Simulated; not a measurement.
## Run report: H$_{2}$O, geometry relaxation

H$_{2}$O, computed with RKS PBE0-D4/def2-TZVP.

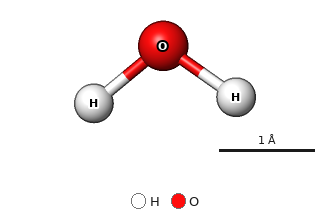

**Figure 1.** The structure as given in the input (ball-and-stick view, seen at a tilt). Bond lengths as drawn: H–O 0.96 to 0.99 Å.

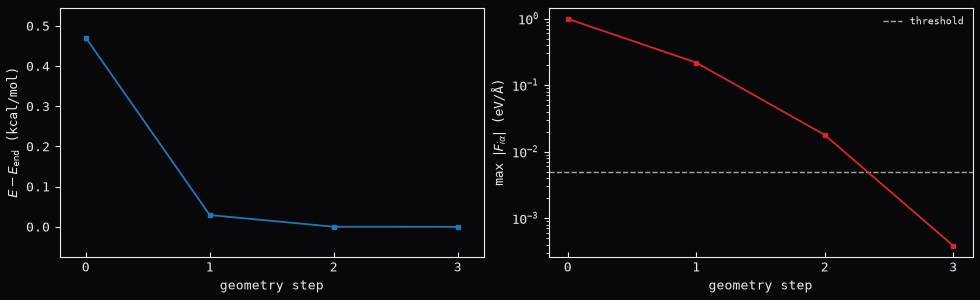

**Figure 2.** Progress of the relaxation, step by step (the first geometry is step 0 here and step 1 in the log).

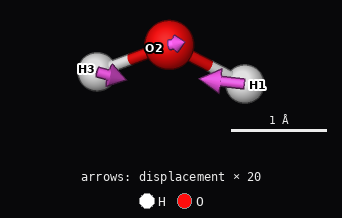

**Figure 3.** The starting structure with the displacements as pink arrows, magnified 20 times (ball-and-stick view, seen at a tilt). The two geometries are laid on each other by the best rigid fit. The energy falls by 0.47 kcal/mol in 3 geometry steps. Largest force component: 0.99 eV/Å at the start, 0.00038 eV/Å at the end. The atom that moves furthest after the best rigid fit is H1 (0.025 Å). By element the largest moves are H 0.025 Å, O 0.010 Å. Among the contacts that change: H1–O2 0.985 → 0.960 Å. (Atoms are counted from 1 in the order of the input.)

The input and output of the run follow.

Input file
```yaml
crystal:
  periodic: [false, false, false]
  atoms:
    - {symbol: H, position_ang: [1.337563, -0.103551, 0.314621]}
    - {symbol: O, position_ang: [1.910800, 0.049421, 1.101072]}
    - {symbol: H, position_ang: [2.156776, 0.977138, 1.093923]}
basis:
  gaussian: {orbitals: def2-TZVP}
hamiltonian: {xc: pbe0, dispersion: d4}
relax: {f_tol: 0.005, max_steps: 200}
```

Launch command:
```bash
dft run in.yaml --threads 4 --pin off --events-out ev --progress --plain --max-ram 9574MiB
```

The program's output
```
Functional definition: PBE0
  name "PBE0"
  cite "Adamo & Barone, J. Chem. Phys. 110, 6158 (1999) doi:10.1063/1.478522"
  cite "Perdew, Burke & Ernzerhof, Phys. Rev. Lett. 77, 3865 (1996) doi:10.1103/PhysRevLett.77.3865"
  parent pbe
  parameter a = 0.25
  parameter kappa = 0.804
  parameter beta = 0.06672455060314922
  exchange = (1 - a)*pbe_x(kappa = kappa, mu = beta*pi^2/3) + a*exact_x
  correlation = pbe_c(beta = beta)
239 factors; their error is unknown
mean field evaluation 1: about -2074.4117 eV, gradient 5.0e1 eV
mean field evaluation 2: about -2069.4126 eV, gradient 7.3e1 eV
mean field evaluation 4: about -2078.3091 eV, gradient 1.7e-1 eV
mean field evaluation 8: about -2078.3126 eV, gradient 2.5e-1 eV
mean field -2078.31264512 eV, -76.3765809772 hartree, gradient 4.5e-5 eV, S^2 0.000000; 0 other end points of the search recorded, 0 dependent functions left out
the calculation of the forces begins
reference -2078.31265934 eV, -76.3765815000 hartree; 5, 5 occupied and 38, 38 virtual orbitals, 239 factors
relax step   1: F+E_penalty+E_count = -2078.31692815 eV  Δ(F+E_penalty+E_count) = +0.000e0 eV  max|allowed force component| = 9.930e-1 eV/Å  Δτ_max = 0.0000 Å  (24 SCF iters, accepted)
these checks for a lower state are left out or cut short: starts, cluster_reference, orbital_swaps, neighbouring_geometries, increment
239 factors; their error is unknown
mean field evaluation 16: about -2078.3250 eV, gradient 1.4e0 eV
mean field -2078.33180270 eV, -76.3772850053 hartree, gradient 1.2e-5 eV, S^2 0.000000; 0 other end points of the search recorded, 0 dependent functions left out
the calculation of the forces begins
reference -2078.33181673 eV, -76.3772855208 hartree; 5, 5 occupied and 38, 38 virtual orbitals, 239 factors
relax step   2: F+E_penalty+E_count = -2078.33606079 eV  Δ(F+E_penalty+E_count) = -1.913e-2 eV  max|allowed force component| = 2.183e-1 eV/Å  Δτ_max = 0.0179 Å  (27 SCF iters, accepted)
these checks for a lower state are left out or cut short: starts, cluster_reference, orbital_swaps, neighbouring_geometries, increment
239 factors; their error is unknown
mean field -2078.33306624 eV, -76.3773314395 hartree, gradient 1.2e-5 eV, S^2 0.000000; 0 other end points of the search recorded, 0 dependent functions left out
the calculation of the forces begins
reference -2078.33308026 eV, -76.3773319546 hartree; 5, 5 occupied and 38, 38 virtual orbitals, 239 factors
relax step   3: F+E_penalty+E_count = -2078.33732353 eV  Δ(F+E_penalty+E_count) = -1.263e-3 eV  max|allowed force component| = 1.784e-2 eV/Å  Δτ_max = 0.0074 Å  (27 SCF iters, accepted)
these checks for a lower state are left out or cut short: starts, cluster_reference, orbital_swaps, neighbouring_geometries, increment
239 factors; their error is unknown
mean field evaluation 32: about -2078.3296 eV, gradient 2.6e-1 eV
mean field -2078.33307673 eV, -76.3773318250 hartree, gradient 1.2e-5 eV, S^2 0.000000; 0 other end points of the search recorded, 0 dependent functions left out
the calculation of the forces begins
reference -2078.33309074 eV, -76.3773323398 hartree; 5, 5 occupied and 38, 38 virtual orbitals, 239 factors
relax step   4: F+E_penalty+E_count = -2078.33733253 eV  Δ(F+E_penalty+E_count) = -8.998e-6 eV  max|allowed force component| = 3.855e-4 eV/Å  Δτ_max = 0.0006 Å  (28 SCF iters, accepted)
239 factors; their error is unknown
mean field -2078.33307673 eV, -76.3773318250 hartree, gradient 1.2e-5 eV, S^2 0.000000; 1 other end points of the search recorded, 0 dependent functions left out
the calculation of the forces begins
reference -2078.33309074 eV, -76.3773323398 hartree; 5, 5 occupied and 38, 38 virtual orbitals, 239 factors
Total energy: -2078.33734653 eV, -76.3774887375 hartree
Atom 0 at     1.350959    -0.087303     0.327933 Å, force     0.000059     0.000219    -0.000001 eV/Å
Atom 1 at     1.907224     0.040659     1.099286 Å, force     0.000021    -0.000385     0.000185 eV/Å
Atom 2 at     2.146957     0.969652     1.082397 Å, force    -0.000080     0.000167    -0.000185 eV/Å
Dipole moment:    -0.116715     0.295366    -0.290651 e Å
```

Trajectory as extended XYZ (Å, eV, eV/Å), 4 frames, from step=1 to step=4
```
3
Properties=species:S:1:pos:R:3:forces:R:3 step=1 energy=-2078.31693
H     1.3376   -0.1036    0.3146    0.7754   0.3840   0.9930
O     1.9108    0.0494    1.1011   -0.6603  -0.3624  -0.8314
H     2.1568    0.9771    1.0939   -0.1151  -0.0216  -0.1616
3
Properties=species:S:1:pos:R:3:forces:R:3 step=2 energy=-2078.33606
H     1.3474   -0.0926    0.3248    0.1776   0.1109   0.2183
O     1.9075    0.0439    1.0984   -0.1404  -0.1247  -0.1577
H     2.1502    0.9717    1.0864   -0.0372   0.0138  -0.0605
3
Properties=species:S:1:pos:R:3:forces:R:3 step=3 energy=-2078.33732
H     1.3510   -0.0869    0.3279    0.0072  -0.0043   0.0123
O     1.9074    0.0403    1.0997   -0.0073   0.0178  -0.0178
H     2.1467    0.9697    1.0821    0.0001  -0.0135   0.0055
3
Properties=species:S:1:pos:R:3:forces:R:3 step=4 energy=-2078.33733
H     1.3510   -0.0873    0.3279    0.0001   0.0002   0.0000
O     1.9072    0.0407    1.0993    0.0000  -0.0004   0.0002
H     2.1470    0.9697    1.0824   -0.0001   0.0002  -0.0002
```

Summary

```csv
quantity,value
outcome,converged
total energy,−2078.3373 eV
mean-field energy,−2078.3331 eV
dispersion energy,−0.0043 eV
SCF solution under orbital rotations,stable
largest force (length of the vector) at the end,under 0.001 eV/Å
dipole moment,2.07 D
hardware,"4 threads of Intel Xeon @ 2.50GHz, 180 GiB of memory available, shared host"
wall time,1.6 s (CPU time 3.8 s)
peak memory,0.53 GiB
```
